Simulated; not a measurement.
# BaGaSi: a listed cell, distorted in several ways, part 2 of 2

A set of self-consistent runs on BaGaSi under moves of single atoms, further strains and shifts, distortions that keep the symmetry, to map its energy surface near the listed cell.

DFT PBEsol, scalar-relativistic, plane waves, PAW. Earlier steps stand in the parts before.

## (6) One atom moved

The change: atom 1 (Ba) moved by 0.15 Å.

input.yaml reads:

```yaml
crystal:
  lattice:
    - [4.2377999971, 0.0, 0.0]
    - [-2.1188999985, 3.6700424536, 0.0]
    - [0.0, 0.0, 5.18213978]
  atoms:
    - { symbol: Ba, position: [0.0134244098, 0.0399641154, 0.0028250878] }
    - { symbol: Ga, position: [0.3333333333, 0.6666666667, 0.5] }
    - { symbol: Si, position: [0.6666666667, 0.3333333333, 0.5] }
basis:
  ecutwfc: 420
kpoints:
  mp_grid: { grid: [12, 12, 8] }
hamiltonian:
  xc: pbesol
scf:
  occupations: { method: gaussian, width: 0.1 }
output:
  forces: true
  stress: true
  eigenvalues: true
```

The run is started by

```
> dft run input.yaml --threads 1 --pin off --max-ram 1331MiB --backend cpu --events-out ev --progress --plain --runs-dir out
```

Standard output, shortened:

```text
Warning: RAYON_NUM_THREADS=1 ignored (pool sized by the plan → 1); use --threads N
[...]
Pseudopotentials: kind: paw
Pseudopotential: Ba, paw, valence charge 10, recommended cutoff 420 eV (normal), Ba.paw
Pseudopotential: Ga, paw, valence charge 13, recommended cutoff 420 eV (normal), Ga.paw
Pseudopotential: Si, paw, valence charge 4, recommended cutoff 420 eV (normal), Si.paw
Functional definition: PBEsol
[...]
Crystal: 3 atoms, lattice volume = 80.597 Å³
Basis set: ecut = 420 eV, 1595 PW (Γ), exchange–correlation on 60×60×72 points (8 copies of the dense FFT grid, shifted against one another)
Bands: 18, of which v1, the nominal top of the filled ones, is band 14 counted from 1 (13 counted from 0)
Symmetry: 1 space group operations
Space group: P1 (ITA 1), of the structure as read, at distance tolerance 4.3e-5 Å
k-points: 580 of 1152 (time reversal used)
[...]
SCF iter   8: F=-10228.778790 eV  HF=-10228.778790 eV  |F-HF|=2.22e-10  |Δ(HF+E_count)|=   1.19e-8  Δρ=2.71e-6  dr2=9.68e-9  ethr=3.70e-10  ⟨swp⟩=6.0  Hψ=51273  notcnv=0
[...]
SCF converged after 8 iterations
Free energy (F): -10228.778790 eV
[...]
E sigma→0 (E₀):  -10228.775635 eV
Entropy (-TS):   -0.006309 eV (-2.103 meV/atom)
Fermi energy:    8.501272 eV
[...]
--- Forces (eV/Å), atoms counted from 1 ---
  atom   1  Ba     0.06535268    -0.34419708    -0.04357509
  atom   2  Ga    -0.02885524     0.19146194     0.02053697
  atom   3  Si    -0.03649844     0.15274151     0.02303718
[...]
--- Stress (GPa, compression-positive) ---
       -1.575137       0.032212      -0.010119
        0.032212      -1.363115       0.052823
       -0.010119       0.052823      -2.171426
  P = ⅓ Tr σ = -1.7032 GPa (-17.032 kbar)
--- Band table (eV; the first three rows and the last of 580) ---
  k-point 0: bands = ["-19.2747", "-6.3145", "-6.3135", "-6.2989", "-6.2444", "-6.2373", "-4.6308", "-4.2265", "-4.2162", "-1.3878", "6.9253", "7.4960", "7.4985", "8.1563", "8.5599", "11.2902", "11.4309", "12.2435"]
[...]
```

Wall time 44 s (1 thread of an x86-64 CPU, shared host); peak memory 1.1 GiB.

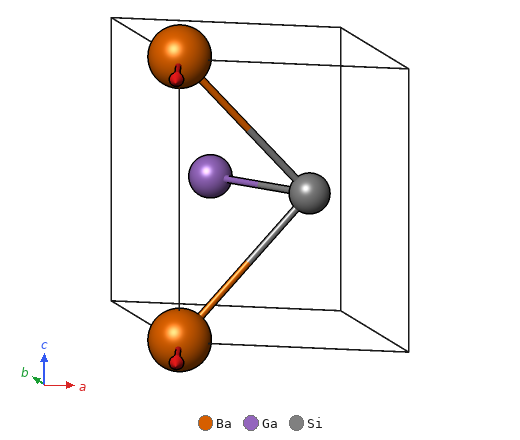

The distorted cell with the forces as red arrows; the longest stands for 0.35 eV/Å.

## (7) A single atom displaced

The change: atom 1 (Ba) moved by 0.05 Å.

input.yaml, as its differences from that of step 6:

```diff
@@ -6,3 +6,3 @@
   atoms:
-    - { symbol: Ba, position: [0.0134244098, 0.0399641154, 0.0028250878] }
+    - { symbol: Ba, position: [-0.0033723309, -0.0093922619, -0.0054765022] }
     - { symbol: Ga, position: [0.3333333333, 0.6666666667, 0.5] }
```

The run is started by

```
> dft run input.yaml --threads 1 --pin off --max-ram 1331MiB --backend cpu --events-out ev --progress --plain --runs-dir out
```

Standard output, shortened:

```text
Warning: RAYON_NUM_THREADS=1 ignored (pool sized by the plan → 1); use --threads N
[...]
[... 5 set-up lines as earlier in the session ...]
[...]
Crystal: 3 atoms, lattice volume = 80.597 Å³
Basis set: ecut = 420 eV, 1595 PW (Γ), exchange–correlation on 60×60×72 points (8 copies of the dense FFT grid, shifted against one another)
Bands: 18, of which v1, the nominal top of the filled ones, is band 14 counted from 1 (13 counted from 0)
[... 2 set-up lines as earlier in the session ...]
k-points: 580 of 1152 (time reversal used)
[...]
SCF iter   8: F=-10228.802776 eV  HF=-10228.802777 eV  |F-HF|=1.98e-10  |Δ(HF+E_count)|=   1.31e-8  Δρ=2.69e-6  dr2=9.55e-9  ethr=3.70e-10  ⟨swp⟩=6.1  Hψ=51493  notcnv=0
[...]
SCF converged after 8 iterations
Free energy (F): -10228.802776 eV
[...]
E sigma→0 (E₀):  -10228.799751 eV
Entropy (-TS):   -0.006050 eV (-2.017 meV/atom)
Fermi energy:    8.496857 eV
[...]
--- Forces (eV/Å), atoms counted from 1 ---
  atom   1  Ba    -0.01330141     0.08176184     0.08085069
  atom   2  Ga     0.00712894    -0.04161335    -0.03783957
  atom   3  Si     0.00617269    -0.04014991    -0.04300910
[...]
--- Stress (GPa, compression-positive) ---
       -1.471821      -0.004602      -0.003934
       -0.004602      -1.535152       0.024236
       -0.003934       0.024236      -2.453253
  P = ⅓ Tr σ = -1.8201 GPa (-18.201 kbar)
--- Band table (eV; the first three rows and the last of 580) ---
  k-point 0: bands = ["-19.2760", "-6.3112", "-6.3110", "-6.2955", "-6.2381", "-6.2366", "-4.6293", "-4.2218", "-4.2202", "-1.3868", "6.9195", "7.4926", "7.4934", "8.1688", "8.5763", "11.3741", "11.4088", "12.2421"]
[...]
```

Run time: 44 s. Hardware: 1 thread of an x86-64 CPU, shared host; peak memory 1.1 GiB.

## (8) A change within the space group

What differs from the listed cell: strain xx, yy, zz, yz, xz, xy = +7.0, +7.0, +1.0, +0.0, +0.0, +0.0 %.

input.yaml reads:

```yaml
crystal:
  lattice:
    - [4.5342341069, 0.0, 0.0]
    - [-2.2671170534, 3.9267619233, 0.0]
    - [0.0, 0.0, 5.2337020708]
  atoms:
    - { symbol: Ba, position: [0.0, 0.0, 0.0] }
    - { symbol: Ga, position: [0.3333333333, 0.6666666667, 0.5] }
    - { symbol: Si, position: [0.6666666667, 0.3333333333, 0.5] }
basis:
  ecutwfc: 420
kpoints:
  mp_grid: { grid: [12, 12, 8] }
hamiltonian:
  xc: pbesol
scf:
  occupations: { method: gaussian, width: 0.1 }
output:
  forces: true
  stress: true
  eigenvalues: true
  populations: true
  write_density: true
  write_potential: true
  elf: true
  volumetric_format: npy
```

The run is started by

```
> dft run input.yaml --threads 1 --pin off --max-ram 1331MiB --backend cpu --events-out ev --progress --plain --runs-dir out
```

Standard output, shortened:

```text
Warning: RAYON_NUM_THREADS=1 ignored (pool sized by the plan → 1); use --threads N
[...]
[... 5 set-up lines as earlier in the session ...]
[...]
Crystal: 3 atoms, lattice volume = 93.185 Å³
Basis set: ecut = 420 eV, 1847 PW (Γ), exchange–correlation on 64×64×72 points (8 copies of the dense FFT grid, shifted against one another)
Bands: 18, of which v1, the nominal top of the filled ones, is band 14 counted from 1 (13 counted from 0)
[... 1 set-up line as earlier in the session ...]
Space group: P-6m2 (ITA 187), of the structure as read, at distance tolerance 4.5e-5 Å
k-points: 95 of 1152 (time reversal used)
[...]
SCF converged after 8 iterations
Free energy (F): -10228.419954 eV
[...]
E sigma→0 (E₀):  -10228.415232 eV
Entropy (-TS):   -0.009445 eV (-3.148 meV/atom)
Fermi energy:    7.024973 eV
[...]
--- Forces (eV/Å), atoms counted from 1 ---
  atom   1  Ba     0.00000000     0.00000000     0.00000000
  atom   2  Ga    -0.00000000     0.00000000    -0.00000000
  atom   3  Si     0.00000000    -0.00000000     0.00000000
[...]
--- Stress (GPa, compression-positive) ---
       -7.191778       0.000000      -0.000000
        0.000000      -7.191778      -0.000000
       -0.000000      -0.000000      -4.720970
  P = ⅓ Tr σ = -6.3682 GPa (-63.682 kbar)
--- Band table (eV; the first three rows and the last of 95) ---
  k-point 0: bands = ["-21.0350", "-7.7587", "-7.7587", "-7.7484", "-7.7197", "-7.7197", "-6.2770", "-6.0655", "-6.0655", "-2.1535", "5.6926", "5.8678", "5.9381", "5.9381", "6.9445", "9.5805", "9.5805", "10.6370"]
[...]
--- Löwdin populations: 3 sites ---
  site symbol       q [e]
     0     Ba      8.2936
     1     Ga     13.8268
     2     Si      4.5096
  spilling = 0.013703 (of n_electrons = 27.000000)
```

Run time: 11 s. Hardware: 1 thread of an x86-64 CPU, shared host; peak memory 0.45 GiB.

Site by site:

| atom | Löwdin electrons |
| --- | --- |
| Ba1 | 8.29 |
| Ga2 | 13.83 |
| Si3 | 4.51 |

The Löwdin counts miss 0.37 of the 27 electrons, which the atomic orbitals do not span, so they are no charges.

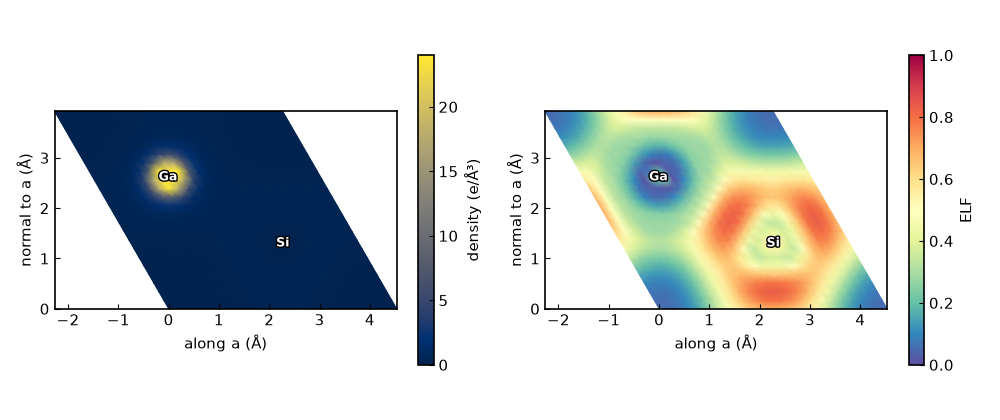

Density (left) and ELF (right) in a lattice plane of the grid's cell (edges 4.53 and 4.53 Å, at 0.500 of the third edge), which holds Ga and Si. Only atoms in the plane are labelled; the density scale stops at 24.00 e/Å³. Both are smooth fields of the valence electrons: close to the nuclei they are not physical.

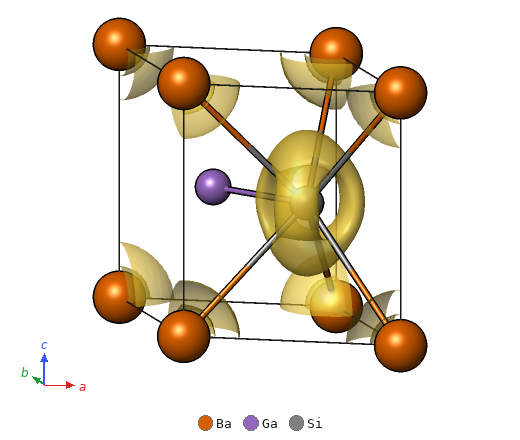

Surface of ELF = 0.77, drawn in one cell.

The highest ELF values outside the cores: 0.86 beside Si, off the lines to its neighbours, 1.1 Å from Si; 0.83 on the Si–Ga line, 1.0 Å from Si; 0.58 beside Ga, off the lines to its neighbours, 1.7 Å from Ga.

## (9) Summary of results

The summary covers parts 1 to 2.

| step | case | energy (meV/atom) | pressure (GPa) | largest force (eV/Å) | gap on the mesh (eV) |
| --- | --- | --- | --- | --- | --- |
|  | listed cell, run earlier | 0 | -1.8 | 0.00 | 0.00 |
| 2 | a change within the space group | +20.4 | -0.9 | 0.00 | 0.00 |
| 3 | a change within the space group | +33.2 | -2.8 | 0.00 | 0.00 |
| 4 | a single atom displaced | +61.7 | -0.9 | 1.98 | 0.00 |
| 5 | a distortion that keeps the symmetry | +55.1 | -5.1 | 0.00 | 0.00 |
| 6 | one atom moved | +8.9 | -1.7 | 0.35 | 0.00 |
| 7 | a single atom displaced | +0.9 | -1.8 | 0.12 | 0.00 |
| 8 | a change within the space group | +129.0 | -6.4 | 0.00 | 0.00 |

Energies are counted from the listed cell, with the smearing taken to zero. A gap of 0.00 means none on the mesh at this level.

The listed cell carries -1.8 GPa and forces up to 0.00 eV/Å at this level, so it is not this functional's equilibrium. The lowest comparable point ties with the listed cell within 3 meV/atom. The costliest is step 8, at 129 meV/atom. Among the distorted cells of the listed formula and level the largest force, 1.98 eV/Å, acts on Si3 in step 4. The pressure is -0.9 GPa in the smallest cell and -6.4 GPa in the largest; between them shape and moved atoms count too. The distorted cells of the listed formula and level show no gap on the mesh.
